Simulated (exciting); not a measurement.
# Cl K-edge absorption of KCl (Sylvite), all-electron BSE

Aim: the Cl K absorption edge of KCl (Sylvite) with the electron–hole interaction treated explicitly, and what each term of the kernel does.

Main program and level: exciting sodium; X-ray absorption, core-level Bethe-Salpeter equation, exchange and statically screened direct term, Tamm-Dancoff, all-electron LAPW+lo PBEsol.

**1. The starting structure**

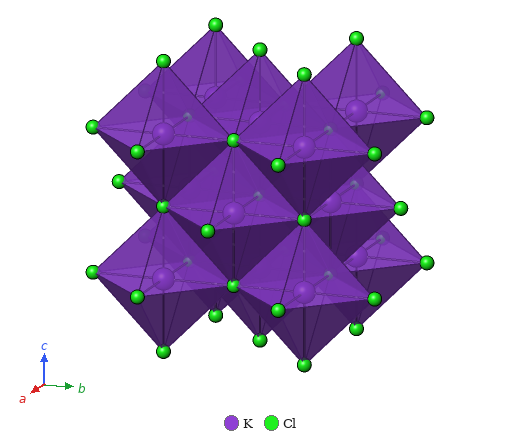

Start, viewed slightly off an axis; potassium purple, chlorine green. This picture shows the conventional cell, with its axes. Some periodic images of atoms are drawn too.

Structure file:

```xyz
2
Lattice="0.0000 3.1465 3.1465 3.1465 0.0000 3.1465 3.1465 3.1465 0.0000" Properties=species:S:1:pos:R:3 pbc="T T T"
K     0.0000    0.0000    0.0000
Cl    3.1465    3.1465    3.1465
```

Differences between curves are given as r.m.s. difference over r.m.s. height.

**2. The self-consistent potential**

The species files are the program's own, with muffin-tin radii set in the input.

input.xml reads:

```
<input>
  <title>KCl</title>
  <structure speciespath="." autormt="false" epslat="1.0e-5">
    <crystal>
      <basevect>0.0000000000 5.9459665583 5.9459665583</basevect>
      <basevect>5.9459665583 0.0000000000 5.9459665583</basevect>
      <basevect>5.9459665583 5.9459665583 0.0000000000</basevect>
    </crystal>
    <species speciesfile="K.xml" rmt="2.464">
      <atom coord="0.0000000000 0.0000000000 0.0000000000"/>
    </species>
    <species speciesfile="Cl.xml" rmt="2.300">
      <atom coord="0.5000000000 0.5000000000 0.5000000000"/>
    </species>
  </structure>
  <groundstate do="fromscratch" xctype="GGA_PBE_SOL" ngridk="4 4 4" rgkmax="7" gmaxvr="14" nempty="8" swidth="0.001" maxscl="100" epsengy="1e-5"/>
</input>
```

On the command line:

```console
$ OMP_NUM_THREADS=1 mpirun -n 4 exciting
```

The program printed:

```text
EXCITING SODIUM started
********************************************************************************
* Ground-state run starting from atomic densities                              *
********************************************************************************
+ Starting initialization                                                      +
 Lattice vectors (cartesian) :
      0.0000000000      5.9459665583      5.9459665583
      5.9459665583      0.0000000000      5.9459665583
      5.9459665583      5.9459665583      0.0000000000
 Reciprocal lattice vectors (cartesian) :
     -0.5283569329      0.5283569329      0.5283569329
      0.5283569329     -0.5283569329      0.5283569329
      0.5283569329      0.5283569329     -0.5283569329
 Unit cell volume                           :     420.4335671409
 Brillouin zone volume                      :       0.5899867014
 Species :    1 (K)
     parameters loaded from                 :    K.xml
     name                                   :    potassium
     nuclear charge                         :     -19.00000000
     electronic charge                      :      19.00000000
     atomic mass                            :   71271.84085000
     muffin-tin radius                      :       2.46400000
     # of radial points in muffin-tin       :     350
     atomic positions (lattice) :
       1 :   0.00000000  0.00000000  0.00000000
 Species :    2 (Cl)
     parameters loaded from                 :    Cl.xml
     name                                   :    chlorine
     nuclear charge                         :     -17.00000000
     electronic charge                      :      17.00000000
     atomic mass                            :   64626.31859000
     muffin-tin radius                      :       2.30000000
     # of radial points in muffin-tin       :     300
     atomic positions (lattice) :
       1 :   0.50000000  0.50000000  0.50000000
 Total number of atoms per unit cell        :       2
 Spin treatment                             :    spin-unpolarised
 Number of Bravais lattice symmetries       :      48
 Number of crystal symmetries               :      48
 k-point grid                               :       4    4    4
 Total number of k-points                   :       8
 k-point set is reduced with crystal symmetries
 R^MT_min * |G+k|_max (rgkmax)              :       7.00000000
 Species with R^MT_min                      :       2 (Cl)
 Maximum |G+k| for APW functions            :       3.04347826
 Maximum |G| for potential and density      :      14.00000000
 G-vector grid sizes                        :      40    40    40
 Total number of G-vectors                  :   19579
 Maximum angular momentum used for
     APW functions                          :       8
     computing H and O matrix elements      :       8
     potential and density                  :       8
     inner part of muffin-tin               :       2
 Total nuclear charge                       :     -36.00000000
 Total electronic charge                    :      36.00000000
 Total core charge                          :      20.00000000
 Total valence charge                       :      16.00000000
 Number of empty states                     :       8
 Total number of valence states             :      17
 Maximum Hamiltonian size                   :     222
 Maximum number of plane-waves              :     210
 Total number of local-orbitals             :      12
 Exchange-correlation type                  :      22
     PBEsol, Phys. Rev. Lett. 100, 136406 (2008)
     Generalised gradient approximation (GGA)
 Smearing scheme                            :    Gaussian
 Smearing width                             :       0.00100000
 Using multisecant Broyden potential mixing
+ Ending initialization                                                        +
********************************************************************************
* Groundstate module started                                                   *
********************************************************************************
 Output level for this task is set to normal
+ Self-consistent loop started                                                 +
 Density and potential initialised from atomic data
+ SCF iteration number :    1                                                  +
 Total energy                               :     -1064.06829815
 _______________________________________________________________
 Fermi energy                               :         0.00987149
 Kinetic energy                             :      1067.60046452
 Coulomb energy                             :     -2071.41765847
 Exchange energy                            :       -58.60127105
 Correlation energy                         :        -1.64983315
 DOS at Fermi energy (states/Ha/cell)       :         0.00000000
 Electron charges :
     core                                   :        20.00000000
     core leakage                           :         0.00000745
     valence                                :        16.00000000
     interstitial                           :         2.25927626
     charge in muffin-tin spheres :
                  atom     1     K          :        17.62077035
                  atom     2    Cl          :        16.11995339
     total charge in muffin-tins            :        33.74072374
     total charge                           :        36.00000000
 Estimated fundamental gap                  :         0.21099305
        valence-band maximum at    1      0.0000  0.0000  0.0000
     conduction-band minimum at    1      0.0000  0.0000  0.0000
[... further iterations ...]
| Convergence targets achieved. Performing final SCF iteration                 +
 Total energy                               :     -1062.28454258
 _______________________________________________________________
 Fermi energy                               :         0.03968345
 Kinetic energy                             :      1068.46655553
 Coulomb energy                             :     -2070.59664442
 Exchange energy                            :       -58.50585766
 Correlation energy                         :        -1.64859604
 DOS at Fermi energy (states/Ha/cell)       :         0.00000000
 Electron charges :
     core                                   :        20.00000000
     core leakage                           :         0.00000757
     valence                                :        16.00000000
     interstitial                           :         2.41292162
     charge in muffin-tin spheres :
                  atom     1     K          :        17.65842516
                  atom     2    Cl          :        15.92865322
     total charge in muffin-tins            :        33.58707838
     total charge                           :        36.00000000
 Estimated fundamental gap                  :         0.18646335
        valence-band maximum at    1      0.0000  0.0000  0.0000
     conduction-band minimum at    1      0.0000  0.0000  0.0000
+ Self-consistent loop stopped                                                 +
 STATE.OUT is written
********************************************************************************
* Groundstate module stopped                                                   *
********************************************************************************
 Total time spent (seconds)                 :         9.47
- CAUTION! Warnings have been written in file WARNING.OUT !                    -
| EXCITING SODIUM stopped                                                      =
```

Wall time 10 s (4 MPI ranks of Arm Neoverse V2, shared host).

The warnings file holds hints only, no warning.

The mesh shows a gap of 5.07 eV. Core levels (Dirac, from the valence top):

```csv
atom,level,energy (eV)
K,1s1/2,-3508.5
K,2s1/2,-344.5
K,2p1/2,-273.5
K,2p3/2,-270.6
Cl,1s1/2,-2737.1
Cl,2s1/2,-242.8
Cl,2p1/2,-183.2
Cl,2p3/2,-181.5
```

**3. A richer basis for the empty states**

Each species file gets more local orbitals, built from u and its energy derivative at 0.15 Ha and u at 0.9 Ha.

input.xml is that of step 2.

SPECIES.xml, added lines reads:

```
<lo l="L">  <!-- L = 0, 1, 2 -->
  <wf matchingOrder="0" trialEnergy="0.1500" searchE="false"/>
  <wf matchingOrder="1" trialEnergy="0.1500" searchE="false"/>
  <wf matchingOrder="0" trialEnergy="0.9000" searchE="false"/>
</lo>
```

On the command line:

```console
$ OMP_NUM_THREADS=1 mpirun -n 4 exciting
```

The program printed:

```text
EXCITING SODIUM started
********************************************************************************
* Ground-state run starting from atomic densities                              *
********************************************************************************
+ Starting initialization                                                      +
[... lattice and species ...]
 Spin treatment                             :    spin-unpolarised
 Number of Bravais lattice symmetries       :      48
[...]
+ Self-consistent loop stopped                                                 +
 STATE.OUT is written
********************************************************************************
* Groundstate module stopped                                                   *
********************************************************************************
 Total time spent (seconds)                 :         9.48
- CAUTION! Warnings have been written in file WARNING.OUT !                    -
| EXCITING SODIUM stopped                                                      =
[key lines of the parts left out:]
Total energy                               :     -1062.28498694
Fermi energy                               :         0.03978881
```

The job ended after 10 s (4 MPI ranks).

Against the first ground state the total energy moves by -6 meV an atom and the gap by -0.04 eV.

[end of part 1 of 3]

[Banner, clock and machine lines of the logs are left out without a mark of their own.]

[Logs are printed without paths, hosts, clocks, repeated set-up lines and the standing remarks that a program may print on its own settings, such as how far it seeks lower states.]

[Hosts, paths, dates, database ids (printed as entryN), source tags and the programs' standing remarks are cut or masked in the printed files.]
